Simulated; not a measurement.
# GeN+ (singlet): one geometry, many settings at distance Ge1–N2 = 2.634 Å

Aim: run GeN+ (singlet) at one geometry under a spread of methods and options, and see what each costs and gives.

Program: an electronic-structure code, Gaussian basis. Level of theory: the settings change from run to run. These are calculated values, not measurements.

30 further runs of the same task are left out: 6 for a known fault of the program, 22 that didn't finish, 2 set aside as unsound or not needed. Runs told in other sessions of the task aren't counted.

## 1. The geometry

The geometry derives from a PBE0/def2-TZVP stationary point (not a proven minimum). One bond is set to the value named and the two fragments are kept rigid. No spin-orbit coupling is included. The filled d shell of Ge may be among the frozen orbitals whatever the setting's name suggests.

2 atoms, charge 1, spin multiplicity 1.

Atoms are counted from 1 here; the program's logs count them from 0.

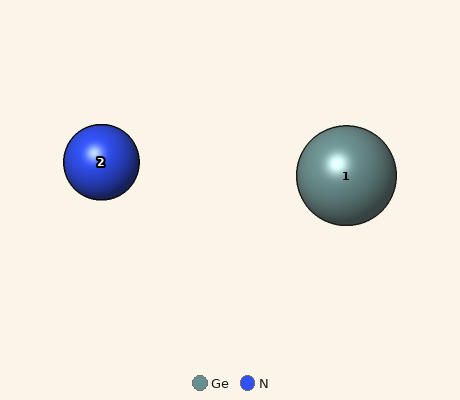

The structure; germanium teal, nitrogen blue; atoms are numbered from 1 in the order of the file.

## 2. NEVPT2(4,9)/6-31G

File in.yaml:

```yaml
crystal:
  periodic: [false, false, false]
  atoms:
    - {symbol: Ge, position_ang: [0.000000, 0.000000, 0.000000]}
    - {symbol: N, position_ang: [0.000000, 0.000000, 2.634000]}
basis:
  gaussian: {orbitals: 6-31G}
total_charge: 1
correlation: {method: sc_nevpt2, electrons: outside_noble_gas, active_space: {window: {electrons: 4, orbitals: 9}, states: [{multiplicity: 1, weights: [0.5, 1, 1, 1]}], root: 0}}
```

Command:

```sh
> dft run in.yaml --threads 1 --pin off --events-out ev --progress --plain --max-ram 2393MiB
```

Output:

```text
Functional definition: HF
  name "HF"
  cite "Fock, Z. Phys. 61, 126 (1930) doi:10.1007/BF01340294"
  parent pbe
  exchange = exact_x
  correlation = 0
615 factors; integrals over basis functions are off by at most 1.4e-7 eV
mean field evaluation 1: about -57915.5536 eV, gradient 5.9e1 eV
mean field evaluation 2: about -57915.6071 eV, gradient 5.8e1 eV
mean field evaluation 4: about -57923.3305 eV, gradient 3.3e1 eV
mean field evaluation 8: about -57928.1785 eV, gradient 2.0e0 eV
mean field evaluation 16: about -57928.2220 eV, gradient 1.1e-3 eV
mean field evaluation 32: about -57931.0237 eV, gradient 8.1e-2 eV
mean field evaluation 64: about -57930.8755 eV, gradient 4.6e0 eV
mean field evaluation 96: about -57915.9344 eV, gradient 4.7e1 eV
mean field evaluation 128: about -57923.4730 eV, gradient 4.0e1 eV
mean field evaluation 160: about -57923.5559 eV, gradient 1.2e1 eV
mean field evaluation 192: about -57848.7662 eV, gradient 9.8e1 eV
mean field evaluation 224: about -57931.0237 eV, gradient 2.3e-6 eV
mean field -57931.02371829 eV, -2128.9258545889 hartree, gradient 2.3e-6 eV, S^2 0.000000; 11 other end points of the search recorded, 0 dependent functions left out; unrestricted orbitals would lower it
reference -57931.02371829 eV, -2128.9258545889 hartree; 19, 19 occupied and 19, 19 virtual orbitals, 615 factors
state -57934.44485627 eV, -2129.0515790907 hartree
state -57934.44485597 eV, -2129.0515790798 hartree
state -57933.93908286 eV, -2129.0329922608 hartree
state -57933.85954213 eV, -2129.0300691930 hartree
state -57934.44485627 eV, -2129.0515790907 hartree; corrected -57935.52839175 eV, -2129.0913982853 hartree
state -57934.44485597 eV, -2129.0515790798 hartree; corrected -57935.52839145 eV, -2129.0913982743 hartree
state -57933.93908286 eV, -2129.0329922608 hartree; corrected -57935.05765359 eV, -2129.0740989768 hartree
state -57933.85954213 eV, -2129.0300691930 hartree; corrected -57934.96567026 eV, -2129.0707186519 hartree
an earlier search ended where averaged states of different weights were degenerate, so these states were given the mean of their weights and the orbitals were optimised with it
Total energy: -57935.52839175 eV, -2129.0913982853 hartree
```

Wall time 6 s (1 thread of Intel Xeon 6975P-C, shared host).

From the report: 324 determinants; active occupations (of the averaged states) 1.41, 1.09, 0.94, 0.26, 0.15, 0.14, 0.00, 0.00, 0.00.

## 3. BCCD/cc-pVDZ

File in.yaml:

```yaml
crystal:
  periodic: [false, false, false]
  atoms:
    - {symbol: Ge, position_ang: [0.000000, 0.000000, 0.000000]}
    - {symbol: N, position_ang: [0.000000, 0.000000, 2.634000]}
basis:
  gaussian: {orbitals: cc-pVDZ}
total_charge: 1
magnetization: {spin_polarized: false}
hamiltonian: {xc: {name: r2SCAN}}
correlation: {method: bccd, electrons: valence}
output: {forces: true}
```

The command is unchanged.

Output:

```text
Functional definition: r2SCAN
  name "r2SCAN"
  cite "Furness, Kaplan, Ning, Perdew & Sun, J. Phys. Chem. Lett. 11, 8208 (2020) doi:10.1021/acs.jpclett.0c02405"
  cite "Furness, Kaplan, Ning, Perdew & Sun, J. Phys. Chem. Lett. 11, 9248 (2020) doi:10.1021/acs.jpclett.0c03077"
  parent r2scan
  parameter k0 = 0.174
  parameter k1 = 0.065
  parameter a1 = 4.9479
  exchange = r2scan_x(k0 = k0, k1 = k1, a1 = a1)
  correlation = r2scan_c
465 factors; integrals over basis functions are off by at most 6.3e-4 eV
mean field evaluation 1: about -57929.1249 eV, gradient 1.4e2 eV
mean field evaluation 2: about -57929.1226 eV, gradient 1.4e2 eV
mean field evaluation 4: about -57861.6283 eV, gradient 1.7e2 eV
mean field evaluation 8: about -57985.7444 eV, gradient 1.7e1 eV
mean field evaluation 16: about -57989.6151 eV, gradient 5.9e-1 eV
mean field evaluation 32: about -57987.7855 eV, gradient 6.7e-3 eV
mean field evaluation 64: about -57987.7855 eV, gradient 1.3e-6 eV
mean field evaluation 96: about -57988.5703 eV, gradient 3.9e0 eV
mean field evaluation 128: about -57987.9428 eV, gradient 1.4e0 eV
mean field evaluation 160: about -57986.9902 eV, gradient 3.2e0 eV
mean field evaluation 192: about -57983.3361 eV, gradient 1.6e1 eV
mean field -57989.62018257 eV, -2131.0792349333 hartree, gradient 1.8e-6 eV, S^2 0.000000; 7 other end points of the search recorded, 0 dependent functions left out; unrestricted orbitals would lower it
mean field evaluation 224: about -57941.6104 eV, gradient 8.3e0 eV
unrestricted determinant -57942.77345920 eV, -2129.3576496033 hartree, S^2 2.0108
10 core orbitals not correlated: weight in the atoms' cores, before any rotation towards them, 1.000 or more for the frozen orbitals, at most 0.000 for the correlated occupied ones
reference -57938.14795980 eV, -2129.1876656355 hartree; 9, 9 occupied and 22, 22 virtual orbitals, 465 factors
second order -7.34593543 eV of doubles, -0.86305231 eV of singles
cycle   1  -4.69422253 eV  change     3.4e0 eV  update   4.7e-1
cycle   2  -7.23828838 eV  change    -2.5e0 eV  update   6.5e-1
cycle   3  -7.44829838 eV  change   -2.1e-1 eV  update   7.0e-2
cycle   4  -7.51166744 eV  change   -6.3e-2 eV  update   3.8e-2
cycle   5  -7.54976562 eV  change   -3.8e-2 eV  update   1.7e-2
cycle   6  -7.57428044 eV  change   -2.5e-2 eV  update   1.4e-2
cycle   7  -7.59728399 eV  change   -2.3e-2 eV  update   1.0e-2
cycle   8  -7.62149729 eV  change   -2.4e-2 eV  update   9.1e-3
cycle   9  -7.63698110 eV  change   -1.5e-2 eV  update   6.8e-3
cycle  10  -7.64624140 eV  change   -9.3e-3 eV  update   5.1e-3
cycle  11  -7.65538676 eV  change   -9.1e-3 eV  update   3.1e-3
cycle  12  -7.66413804 eV  change   -8.8e-3 eV  update   1.9e-3
cycle  13  -7.66828164 eV  change   -4.1e-3 eV  update   8.9e-4
cycle  14  -7.66978968 eV  change   -1.5e-3 eV  update   5.1e-4
cycle  15  -7.66978434 eV  change    5.3e-6 eV  update   2.4e-4
cycle  16  -7.67018226 eV  change   -4.0e-4 eV  update   1.7e-4
cycle  17  -7.67010505 eV  change    7.7e-5 eV  update   9.4e-5
cycle  18  -7.67010488 eV  change    1.7e-7 eV  update   4.7e-5
cycle  19  -7.67007734 eV  change    2.8e-5 eV  update   2.6e-5
cycle  20  -7.67010272 eV  change   -2.5e-5 eV  update   1.4e-5
cycle  21  -7.67008812 eV  change    1.5e-5 eV  update   7.1e-6
cycle  22  -7.67009187 eV  change   -3.8e-6 eV  update   3.0e-6
cycle  23  -7.67009426 eV  change   -2.4e-6 eV  update   1.9e-6
cycle  24  -7.67009624 eV  change   -2.0e-6 eV  update   1.2e-6
cycle  25  -7.67009815 eV  change   -1.9e-6 eV  update   6.7e-7
WARN: the results are in doubt because among natural orbitals full CI differs from the method by -0.572 eV
the calculation of the forces begins
Total energy: -57945.81805795 eV, -2129.4695365436 hartree
Atom 0 at     0.000000     0.000000     0.000000 Å, force     0.000000    -0.000000     2.620323 eV/Å
Atom 1 at     0.000000     0.000000     2.634000 Å, force     0.000000     0.000000    -2.620323 eV/Å
Dipole moment:    -0.000000    -0.000000    -0.560410 e Å
In doubt: among natural orbitals full CI differs from the method by -0.572 eV
```

Wall time 6.5 s (1 thread of Intel Xeon 6975P-C, shared host).

From the report: correlation -7.6701 eV; largest double amplitude 0.22. Mind the lines of doubt at the end of the log.

## 4. MP2 on RHF/6-31G

File in.yaml:

```yaml
crystal:
  periodic: [false, false, false]
  atoms:
    - {symbol: Ge, position_ang: [0.000000, 0.000000, 0.000000]}
    - {symbol: N, position_ang: [0.000000, 0.000000, 2.634000]}
basis:
  gaussian: {orbitals: 6-31G}
total_charge: 1
magnetization: {spin_polarized: false}
correlation: {method: mp2, electrons: all}
accuracy: high
scf: {lower_state_search: full}
output: {forces: true}
```

Launched as before.

Output:

```text
Functional definition: HF
  name "HF"
  cite "Fock, Z. Phys. 61, 126 (1930) doi:10.1007/BF01340294"
  parent pbe
  exchange = exact_x
  correlation = 0
604 factors; integrals over basis functions are off by at most 3.7e-9 eV
mean field evaluation 1: about -57915.5496 eV, gradient 5.9e1 eV
mean field evaluation 2: about -57915.6051 eV, gradient 5.8e1 eV
mean field evaluation 4: about -57923.3353 eV, gradient 3.3e1 eV
mean field evaluation 8: about -57928.1777 eV, gradient 2.0e0 eV
mean field evaluation 16: about -57928.2220 eV, gradient 7.6e-4 eV
mean field evaluation 32: about -57931.0090 eV, gradient 7.9e-1 eV
mean field evaluation 64: about -57915.9369 eV, gradient 4.7e1 eV
mean field evaluation 96: about -57928.5689 eV, gradient 2.2e1 eV
mean field evaluation 128: about -57928.6676 eV, gradient 1.5e0 eV
mean field evaluation 160: about -57923.6878 eV, gradient 1.4e1 eV
mean field evaluation 192: about -57922.7680 eV, gradient 7.5e-1 eV
mean field evaluation 224: about -57928.2220 eV, gradient 1.4e-7 eV
mean field -57931.02371834 eV, -2128.9258545908 hartree, gradient 2.2e-8 eV, S^2 0.000000; 11 other end points of the search recorded, 0 dependent functions left out; unrestricted orbitals would lower it
mean field evaluation 256: about -57933.9166 eV, gradient 1.0e-1 eV
unrestricted determinant -57934.09885183 eV, -2129.0388636620 hartree, S^2 1.9924
reference -57931.02371834 eV, -2128.9258545908 hartree; 19, 19 occupied and 19, 19 virtual orbitals, 604 factors
second order -9.06413909 eV of doubles, -0.00000000 eV of singles
the calculation of the forces begins
Total energy: -57940.08785743 eV, -2129.2589555585 hartree
Atom 0 at     0.000000     0.000000     0.000000 Å, force    -0.000000     0.000000     2.905807 eV/Å
Atom 1 at     0.000000     0.000000     2.634000 Å, force     0.000000    -0.000000    -2.905807 eV/Å
Dipole moment:    -0.000000    -0.000000    -0.701791 e Å
```

Run time: 1.8 s. Hardware: 1 thread of Intel Xeon 6975P-C, shared host.

(Continued in part 2 of 2.)
